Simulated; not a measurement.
**Field-gradient calculation of Co**

The run: field-gradient calculation of Co (P6₃/mmc, 2 atoms in the cell). Method and program: DFT, PBE, plane waves, PAW, Ueff = 6 eV on Co d, spin-polarised.

The structure derives from an entry of the Crystallography Open Database. Figures and captions count atoms from 1; the log counts them from 0 in places.

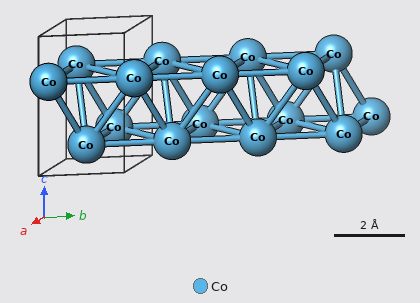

Fig. 1: The input geometry (ball-and-stick view of the cell of the calculation, repeated 2 × 4 × 1, seen slightly off an axis). Near neighbours in the crystal (not all of them lie inside the picture): Co has 12 Co at 2.50 to 2.51 Å.

### Results in brief

- outcome: converged
- space group (tolerance 0.01 Å): P6₃/mmc (194)
- electrons treated: 34
- free energy: −10245.7100 eV
- Fermi energy: 18.314 eV
- net moment of the cell: 3.71 μB
- integrated absolute moment: 3.89 μB
- pressure: 35.69 GPa
- field gradient V_zz (10²¹ V/m²): Co 17.17, Co 17.17
- largest force (length of the vector): under 0.001 eV/Å
- hardware: 1 thread of Intel Xeon @ 2.90GHz (Ice Lake), 64 GiB of memory available, shared host
- wall time: 51 s
- peak memory: 0.69 GiB

### Remarks

Settings chosen away from the usual ones: hamiltonian.hubbard = {"sites": [{"species": "Co", "l": "d", "u_eff": 6.0}], "double_counting": "fll"}, scf.algorithm = "density_mixing". Warnings of the run: the state was not tested for a lower one.

### The input
```yaml
crystal:
  lattice:
    - [2.5054, 0.0, 0.0]
    - [-1.2527, 2.1697400466, 0.0]
    - [0.0, 0.0, 4.0893]
  atoms:
    - { symbol: Co, position: [0.3333333333, 0.6666666667, 0.25], spin: 2.0 }
    - { symbol: Co, position: [0.6666666667, 0.3333333333, 0.75], spin: 2.0 }
magnetization:
  spin_polarized: true
kpoints:
  mp_grid: { grid: [21, 21, 11] }
scf:
  occupations: { method: fermi_dirac, width: 0.05 }
  algorithm: density_mixing
hamiltonian:
  xc: pbe
  pseudopotentials: { kind: paw }
  hubbard: { sites: [{ species: Co, l: d, u_eff: 6.0 }], double_counting: fll }
output:
  forces: true
  stress: true
  populations: true
  efg: { quadrupole_moments_barn: { Co: 0.42 }, contact_densities: true }
```

Launch command:
```bash
dft run input.yaml --threads 1 --pin off --max-ram 3072MiB --backend cpu --events-out ev --progress --plain --runs-dir out
```

### What the program printed
```
Co: projections on atomic orbitals take those of the free atom [Ne] 3s2 3p6 3d7 4s2, of charge +0.00 (hamiltonian.pseudopotentials.projection_atoms); the dataset's partial waves leave at most 1.4e-6 of an orbital's norm unspanned inside its sphere
Engine: dft, x86_64-unknown-linux-gnu
Pseudopotentials: kind: paw
Pseudopotential: Co, paw, valence charge 17, recommended cutoff 420 eV (normal), Co.paw
Functional definition: PBE
  parameter kappa = 0.804
  parameter beta = 0.06672455060314922
  exchange = pbe_x(kappa = kappa, mu = beta*pi^2/3)
  correlation = pbe_c(beta = beta)
Crystal: 2 atoms, lattice volume = 22.230 Å³
Basis set: ecut = 420 eV, 427 PW (Γ), exchange–correlation on 36×36×60 points (8 copies of the dense FFT grid, shifted against one another)
Bands: 23, of which v1, the nominal top of the filled ones, is band 17 counted from 1 (16 counted from 0)
Symmetry: 24 space group operations
Space group: P63/mmc (ITA 194), of the structure as read, at distance tolerance 2.8e-5 Å
Magnetic group: BNS 194.263 (UNI 1493), of the structure as read, at distance tolerance 2.8e-5 Å
k-points: 288 of 4851
Non-local potential: Co, projectors of the file, l = 0: 3, l = 1: 2, l = 2: 3, l = 3: 1
PAW form: soft (Blöchl's): semilocal exchange-correlation on the pseudo side does not see the compensation charge
PAW one-centre angular grid: Co, 590 points (default); XC on 64 Gauss nodes
Initial density: superposition of atomic densities (chi_scale 0.1, normalization cell)
Starting moments: Σ|m| = 4 μB on 2 of 2 sites
Initial wavefunctions: pseudopotential atomic-orbital guess
Functional: x = pbe(κ = 0.804, μ = 0.2195149727645171), c = pbe(β = 0.06672455060314922)
iter 1 solved again at ethr=8.10e-5 eV; its pass at ethr=3.10e-3 eV (dr2=2.75e-2 eV) is discarded
SCF iter   1: F=—  HF=-10243.692867 eV  |F-HF|=—  |Δ(HF+E_count)|=         —  Δρ=5.34e-2 (↑3.93e-2 ↓5.34e-2)  dr2=2.75e-2  dr2_m=4.33e-1  M=3.823 μB ∫|m|=4.075 μB  β_m=1.00  ethr=8.10e-5  ⟨swp⟩=1.0  Hψ=67932  notcnv=0
preconditioner: auto → none  [metal: Δε(μ)=0.003 eV  Ē_g=10.510 eV  σ=0.050 eV  W_gap=0.01  n_scr=8 (ndim 8)  ℏωp=33.4 eV  f_vac=0.000  D(μ)=1.81/eV (n_scr^D=22)  sad-step TF]
SCF iter   2: F=—  HF=-10243.981078 eV  |F-HF|=—  |Δ(HF+E_count)|=   2.88e-1  Δρ=1.03e-2 (↑6.22e-3 ↓1.03e-2)  dr2=7.57e-3  dr2_m=1.07e-2  M=3.730 μB ∫|m|=4.178 μB  β_m=0.30  ethr=8.10e-5  ⟨swp⟩=2.9  Hψ=27423  notcnv=0
SCF iter   3: F=—  HF=-10244.109072 eV  |F-HF|=—  |Δ(HF+E_count)|=   1.28e-1  Δρ=6.54e-3 (↑5.17e-3 ↓6.54e-3)  dr2=2.45e-3  dr2_m=5.76e-3  M=3.710 μB ∫|m|=4.183 μB  β_m=0.30  ethr=2.23e-5  ⟨swp⟩=2.0  Hψ=24768  notcnv=0
SCF iter   4: F=—  HF=-10244.182920 eV  |F-HF|=—  |Δ(HF+E_count)|=   7.38e-2  Δρ=4.44e-3 (↑4.44e-3 ↓3.79e-3)  dr2=4.14e-4  dr2_m=3.23e-3  M=3.695 μB ∫|m|=4.186 μB  β_m=0.30  ethr=7.21e-6  ⟨swp⟩=2.0  Hψ=26024  notcnv=0
SCF iter   5: F=—  HF=-10244.224695 eV  |F-HF|=—  |Δ(HF+E_count)|=   4.18e-2  Δρ=4.79e-3 (↑4.79e-3 ↓3.60e-3)  dr2=3.73e-3  dr2_m=2.01e-3  M=3.677 μB ∫|m|=4.182 μB  β_m=0.30  ethr=1.22e-6  ⟨swp⟩=2.0  Hψ=24134  notcnv=0
SCF iter   6: F=—  HF=-10244.251388 eV  |F-HF|=—  |Δ(HF+E_count)|=   2.67e-2  Δρ=3.83e-3 (↑3.11e-3 ↓3.83e-3)  dr2=9.17e-4  dr2_m=1.94e-3  M=3.672 μB ∫|m|=4.187 μB  β_m=0.30  ethr=1.22e-6  ⟨swp⟩=2.2  Hψ=24220  notcnv=0
SCF iter   7: F=—  HF=-10244.270938 eV  |F-HF|=—  |Δ(HF+E_count)|=   1.95e-2  Δρ=7.07e-3 (↑5.06e-3 ↓7.07e-3)  dr2=1.04e-2  dr2_m=1.95e-3  M=3.662 μB ∫|m|=4.183 μB  β_m=0.30  ethr=1.22e-6  ⟨swp⟩=2.0  Hψ=21598  notcnv=0
SCF iter   8: F=—  HF=-10244.287905 eV  |F-HF|=—  |Δ(HF+E_count)|=   1.70e-2  Δρ=7.87e-3 (↑3.85e-3 ↓7.87e-3)  dr2=6.62e-3  dr2_m=2.48e-3  M=3.666 μB ∫|m|=4.189 μB  β_m=1.00  ethr=1.22e-6  ⟨swp⟩=2.1  Hψ=23453  notcnv=0
SCF iter   9: F=—  HF=-10244.308851 eV  |F-HF|=—  |Δ(HF+E_count)|=   2.09e-2  Δρ=8.45e-3 (↑6.33e-3 ↓8.45e-3)  dr2=1.29e-2  dr2_m=5.76e-4  M=3.664 μB ∫|m|=4.192 μB  β_m=1.00  ethr=1.22e-6  ⟨swp⟩=2.0  Hψ=23315  notcnv=0  defer=5
SCF iter  10: F=—  HF=-10244.335000 eV  |F-HF|=—  |Δ(HF+E_count)|=   2.61e-2  Δρ=1.11e-2 (↑8.64e-3 ↓1.11e-2)  dr2=2.29e-2  dr2_m=6.53e-4  M=3.668 μB ∫|m|=4.190 μB  β_m=1.00  ethr=1.22e-6  ⟨swp⟩=2.2  Hψ=22835  notcnv=0  defer=81
SCF iter  11: F=—  HF=-10244.369065 eV  |F-HF|=—  |Δ(HF+E_count)|=   3.41e-2  Δρ=1.38e-2 (↑1.06e-2 ↓1.38e-2)  dr2=3.06e-2  dr2_m=1.00e-3  M=3.680 μB ∫|m|=4.189 μB  β_m=1.00  ethr=1.22e-6  ⟨swp⟩=2.3  Hψ=23413  notcnv=0  defer=126
SCF iter  12: F=—  HF=-10244.416082 eV  |F-HF|=—  |Δ(HF+E_count)|=   4.70e-2  Δρ=1.69e-2 (↑1.28e-2 ↓1.69e-2)  dr2=4.16e-2  dr2_m=1.39e-3  M=3.698 μB ∫|m|=4.187 μB  β_m=1.00  ethr=1.22e-6  ⟨swp⟩=2.0  Hψ=23444  notcnv=0  defer=155
SCF iter  13: F=—  HF=-10244.480263 eV  |F-HF|=—  |Δ(HF+E_count)|=   6.42e-2  Δρ=2.06e-2 (↑1.51e-2 ↓2.06e-2)  dr2=5.65e-2  dr2_m=2.17e-3  M=3.724 μB ∫|m|=4.186 μB  β_m=1.00  ethr=1.22e-6  ⟨swp⟩=2.0  Hψ=24041  notcnv=0  defer=174
SCF iter  14: F=—  HF=-10244.570688 eV  |F-HF|=—  |Δ(HF+E_count)|=   9.04e-2  Δρ=2.58e-2 (↑1.81e-2 ↓2.58e-2)  dr2=8.39e-2  dr2_m=3.51e-3  M=3.752 μB ∫|m|=4.180 μB  β_m=1.00  ethr=1.22e-6  ⟨swp⟩=2.0  Hψ=24389  notcnv=0  defer=211
SCF iter  15: F=—  HF=-10244.706420 eV  |F-HF|=—  |Δ(HF+E_count)|=   1.36e-1  Δρ=3.38e-2 (↑2.34e-2 ↓3.38e-2)  dr2=1.50e-1  dr2_m=5.95e-3  M=3.774 μB ∫|m|=4.164 μB  β_m=1.00  ethr=1.22e-6  ⟨swp⟩=2.0  Hψ=24737  notcnv=0  defer=244
SCF iter  16: F=—  HF=-10244.904183 eV  |F-HF|=—  |Δ(HF+E_count)|=   1.98e-1  Δρ=4.29e-2 (↑3.00e-2 ↓4.29e-2)  dr2=2.59e-1  dr2_m=9.17e-3  M=3.786 μB ∫|m|=4.135 μB  β_m=0.30  ethr=1.22e-6  ⟨swp⟩=2.1  Hψ=25133  notcnv=0  defer=268
Mixer restart at iter 16: flushing history
spin-set hold released at iteration 16 (site moments' squared step at or under half its running peak, from the soft ceiling on): the magnetisation degrees of freedom join the quasi-Newton model from the next iteration; the mixer history was flushed
SCF iter  17: F=—  HF=-10249.271392 eV  |F-HF|=—  |Δ(HF+E_count)|=         —  Δρ=9.56e-2 (↑2.08e-2 ↓9.56e-2)  dr2=6.74e-1  dr2_m=4.22e-1  M=3.735 μB ∫|m|=3.878 μB  β_m=1.00  ethr=1.22e-6  ⟨swp⟩=3.8  Hψ=37906  notcnv=0  defer=305
Mixer restart at iter 17: flushing history
SCF iter  18: F=—  HF=-10246.204216 eV  |F-HF|=—  |Δ(HF+E_count)|=    3.07e0  Δρ=7.77e-2 (↑6.24e-2 ↓7.77e-2)  dr2=2.22e0  dr2_m=2.26e-2  M=3.832 μB ∫|m|=3.981 μB  β_m=0.30  ethr=1.47e-4  ⟨swp⟩=3.6  Hψ=35923  notcnv=0  defer=508
SCF iter  19: F=—  HF=-10245.720603 eV  |F-HF|=—  |Δ(HF+E_count)|=   4.84e-1  Δρ=1.40e-2 (↑1.40e-2 ↓1.24e-2)  dr2=7.76e-2  dr2_m=4.76e-4  M=3.759 μB ∫|m|=3.895 μB  β_m=0.28  ethr=1.47e-4  ⟨swp⟩=3.1  Hψ=33496  notcnv=0  defer=743
SCF iter  20: F=—  HF=-10245.701721 eV  |F-HF|=—  |Δ(HF+E_count)|=   1.89e-2  Δρ=5.05e-3 (↑2.04e-3 ↓5.05e-3)  dr2=3.54e-3  dr2_m=9.42e-4  M=3.764 μB ∫|m|=3.905 μB  β_m=0.63  ethr=1.47e-4  ⟨swp⟩=2.4  Hψ=24068  notcnv=0  defer=743
Mixer restart at iter 20: flushing history
SCF iter  21: F=—  HF=-10240.936064 eV  |F-HF|=—  |Δ(HF+E_count)|=         —  Δρ=1.34e-2 (↑5.66e-3 ↓1.34e-2)  dr2=7.91e-3  dr2_m=1.80e-2  M=3.677 μB ∫|m|=3.822 μB  β_m=1.00  ethr=1.04e-5  ⟨swp⟩=3.1  Hψ=26647  notcnv=0  defer=743
Mixer restart at iter 21: flushing history
SCF iter  22: F=—  HF=-10245.713302 eV  |F-HF|=—  |Δ(HF+E_count)|=    4.78e0  Δρ=1.95e-2 (↑6.12e-3 ↓1.95e-2)  dr2=7.37e-2  dr2_m=1.05e-2  M=3.746 μB ∫|m|=3.885 μB  β_m=0.63  ethr=1.47e-4  ⟨swp⟩=2.6  Hψ=25702  notcnv=0  defer=747
SCF iter  23: F=—  HF=-10245.739006 eV  |F-HF|=—  |Δ(HF+E_count)|=   2.57e-2  Δρ=1.96e-2 (↑1.96e-2 ↓1.44e-2)  dr2=1.31e-1  dr2_m=1.51e-3  M=3.722 μB ∫|m|=3.865 μB  β_m=0.46  ethr=1.47e-4  ⟨swp⟩=2.5  Hψ=30692  notcnv=0  defer=751
SCF iter  24: F=—  HF=-10245.705193 eV  |F-HF|=—  |Δ(HF+E_count)|=   3.38e-2  Δρ=5.10e-3 (↑2.26e-3 ↓5.10e-3)  dr2=1.00e-3  dr2_m=2.67e-3  M=3.734 μB ∫|m|=3.883 μB  β_m=0.74  ethr=1.47e-4  ⟨swp⟩=2.3  Hψ=24757  notcnv=0  defer=751
SCF iter  25: F=—  HF=-10245.709623 eV  |F-HF|=—  |Δ(HF+E_count)|=   4.43e-3  Δρ=9.44e-4 (↑3.94e-4 ↓9.44e-4)  dr2=3.15e-5  dr2_m=7.91e-5  M=3.721 μB ∫|m|=3.891 μB  β_m=0.87  ethr=2.95e-6  ⟨swp⟩=2.1  Hψ=23401  notcnv=0  defer=751
SCF iter  26: F=—  HF=-10245.709991 eV  |F-HF|=—  |Δ(HF+E_count)|=   3.68e-4  Δρ=3.06e-4 (↑1.62e-4 ↓3.06e-4)  dr2=1.78e-5  dr2_m=3.92e-6  M=3.716 μB ∫|m|=3.893 μB  β_m=0.93  ethr=9.26e-8  ⟨swp⟩=2.0  Hψ=22853  notcnv=0  defer=751
SCF iter  27: F=—  HF=-10245.710011 eV  |F-HF|=—  |Δ(HF+E_count)|=   2.00e-5  Δρ=3.62e-5 (↑1.27e-5 ↓3.62e-5)  dr2=1.80e-7  dr2_m=6.58e-8  M=3.713 μB ∫|m|=3.893 μB  β_m=0.97  ethr=5.25e-8  ⟨swp⟩=2.5  Hψ=22367  notcnv=0  defer=751
SCF iter  28: F=—  HF=-10245.710011 eV  |F-HF|=—  |Δ(HF+E_count)|=         —  Δρ=7.60e-6 (↑7.60e-6 ↓3.91e-6)  dr2=3.46e-9  dr2_m=5.64e-9  M=3.713 μB ∫|m|=3.893 μB  β_m=1.00  ethr=5.29e-10  ⟨swp⟩=2.0  Hψ=18011  notcnv=0  defer=751
Mixer restart at iter 28: flushing history
SCF iter  29: F=—  HF=-10243.985901 eV  |F-HF|=—  |Δ(HF+E_count)|=         —  Δρ=1.25e-1 (↑3.27e-3 ↓1.25e-1)  dr2=9.96e-1  dr2_m=8.13e-1  M=3.792 μB ∫|m|=4.162 μB  ethr=1.47e-4  ⟨swp⟩=1.8  Hψ=17020  notcnv=0  defer=751
Mixer restart at iter 29: flushing history
SCF iter  30: F=—  HF=-10245.710011 eV  |F-HF|=—  |Δ(HF+E_count)|=         —  Δρ=4.95e-6 (↑4.95e-6 ↓3.98e-6)  dr2=4.35e-10  dr2_m=3.72e-9  M=3.713 μB ∫|m|=3.893 μB  β_m=0.97  ethr=1.02e-11  ⟨swp⟩=5.2  Hψ=47838  notcnv=1  defer=280
SCF iter  31: F=—  HF=-10245.710011 eV  |F-HF|=—  |Δ(HF+E_count)|=   4.30e-9  Δρ=4.42e-6 (↑1.16e-6 ↓4.42e-6)  dr2=3.06e-9  dr2_m=8.10e-10  M=3.713 μB ∫|m|=3.893 μB  β_m=0.98  ethr=1.28e-12  ⟨swp⟩=2.0  Hψ=27788  notcnv=0  defer=280
SCF iter  32: F=-10245.710011 eV  HF=-10245.710011 eV  |F-HF|=1.91e-8  |Δ(HF+E_count)|=   4.83e-9  Δρ=6.66e-6 (↑6.66e-6 ↓6.66e-6)  dr2=2.00e-8  dr2_m=8.80e-11  M=3.713 μB ∫|m|=3.893 μB  ethr=1.28e-12  ⟨swp⟩=2.8  Hψ=47548  notcnv=0
SCF 1 converged in 32 iterations: F = -10245.710011 eV  dr2 = 2.00e-8
  greatest PAW one-centre occupation: 1.003 electrons in one spin orbital (limit 2), on the Co atom at site 1 (counted from 0), in its partial waves of l = 1
SCF converged after 32 iterations
Magnetization: 3.7129 μB (18.8564 up, 15.1436 down)
Absolute magnetization: 3.8928 μB (∫|ρ↑−ρ↓|, with the PAW one-centre terms)
Spin contamination: 0.1182 ħ² per cell (⟨S²⟩ above its minimum at these occupations)
Per-site moments (μB) at R_I (Å): [(1.8684556041442504, 1.0331405428306695), (1.8684556041442506, 1.0331405428306695)]
Free energy (F): -10245.710011 eV
Harris-Foulkes:  -10245.710011 eV  (|F-HF|=1.91e-8)
Internal energy: -10245.700814 eV  (E = F + TS)
E sigma→0 (E₀):  -10245.705413 eV
Entropy (-TS):   -0.009197 eV (-4.598 meV/atom)
Fermi energy:    18.313883 eV
--- Per-component energies (eV) ---
  E_band       = -515.782088
  E_kinetic    = 907.644878
  E_local      = -5776.664387  (includes V_loc(G=0)·N_el)
  E_nonlocal   = 930.455145
  E_hartree    = 2435.045092
  E_xc         = -316.111001
  E_vxc        = -407.776707  (∫ρ·V_xc dr)
  E_hubbard    = 3.421427  (on-site DFT+U / exact-exchange correction)
  E_vhub       = -40.008837  (the Hubbard potential's part of the band-sum identity)
  E_paw        = -3043.851736  (= ΣΔE_a)
  E_vpaw       = -999.536592  (= ΣTr[D̂ρ^β])
  E_aug_tail   = 0.000148  (compensation charges beyond the density's cutoff)
  E_ewald      = -5385.640382
  E_smearing   = -0.009197  (= −TS)
  E_closure    = -0.000000  (closes the sum)
  Σ components = -10245.710011   (vs F -10245.710011, Δ=0.00e0)
--- Forces (eV/Å), atoms counted from 1 ---
  atom   1  Co     0.00000000    -0.00000000     0.00000000
  atom   2  Co    -0.00000000     0.00000000     0.00000000
  max |Σ_I F_I| component: 0.00e0 eV/Å
--- Stress (GPa, compression-positive) ---
       24.189459      -0.000000       0.000000
       -0.000000      24.189459       0.000000
        0.000000       0.000000      58.696852
  P = ⅓ Tr σ = 35.6919 GPa (356.919 kbar)
--- PAW observables at the nuclei: V_zz in 10²¹ V/m², potentials from the cell's mean, atoms counted from 1 ---
  atom   1  Co V_zz =   +17.173321   η = 0.0000   by run symmetry: allowed   C_q = +174.4046 MHz
            electrostatic potential = -3393.557999 V   contact ρ = 114689.933900 e/Å³   contact ρ_s (e/Å³): all electrons -3.353709, valence +1.399830
  atom   2  Co V_zz =   +17.173321   η = 0.0000   by run symmetry: allowed   C_q = +174.4046 MHz
            electrostatic potential = -3393.557999 V   contact ρ = 114689.933900 e/Å³   contact ρ_s (e/Å³): all electrons -3.353709, valence +1.399830
--- Band table (eV; the first three rows and the last of 576) ---
  k-point 0 ↑: bands = ["-76.9668", "-76.9219", "-41.3157", "-41.0125", "-39.6824", "-39.6824", "-39.6357", "-39.6357", "9.1828", "11.1903", "13.3152", "13.3152", "13.4141", "14.1024", "14.1024", "14.3955", "14.3955", "14.4389", "14.4389", "17.4968", "24.2830", "39.9225", "42.0207"]
  k-point 1 ↑: bands = ["-76.9655", "-76.9224", "-41.3097", "-41.0188", "-39.6814", "-39.6814", "-39.6367", "-39.6367", "9.2650", "11.2110", "13.3076", "13.3076", "13.3897", "14.1400", "14.1400", "14.2339", "14.2339", "14.5735", "14.5735", "17.0940", "24.8088", "39.8807", "41.9435"]
  k-point 2 ↑: bands = ["-76.9622", "-76.9241", "-41.2923", "-41.0371", "-39.6787", "-39.6787", "-39.6394", "-39.6394", "9.5072", "11.2699", "13.2959", "13.2959", "13.3223", "14.0405", "14.0405", "14.2390", "14.2390", "14.6878", "14.6878", "16.1853", "26.0873", "39.5638", "40.5929"]
  k-point 287 ↓: bands = ["-74.6422", "-74.6422", "-38.3935", "-38.3935", "-37.9124", "-37.8980", "-37.8888", "-37.8888", "14.8627", "14.8627", "15.0424", "15.3341", "15.3341", "15.3413", "19.9488", "20.4104", "20.4104", "20.4418", "24.5792", "24.5792", "26.3195", "27.0562", "28.8309"]
Occupation matrices written to [file]
--- Löwdin populations: 2 sites ---
  site symbol       q [e]    m [muB]
     0     Co     16.7854     1.9191
     1     Co     16.7854     1.9191
  spilling = 0.012623 (of n_electrons = 34.000000)
```

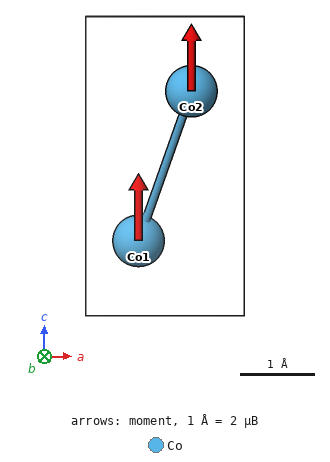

Fig. 2: Magnetic moments of the sites as red arrows (ball-and-stick view of the cell of the calculation, along the b axis; atoms are numbered from 1 in the order of the input); small moments hardly show. The run is collinear, so the axis drawn is arbitrary. Site moments: Co1, Co2 (1.87 μB). They are counted near the atoms and needn't add up to the moment of the cell.
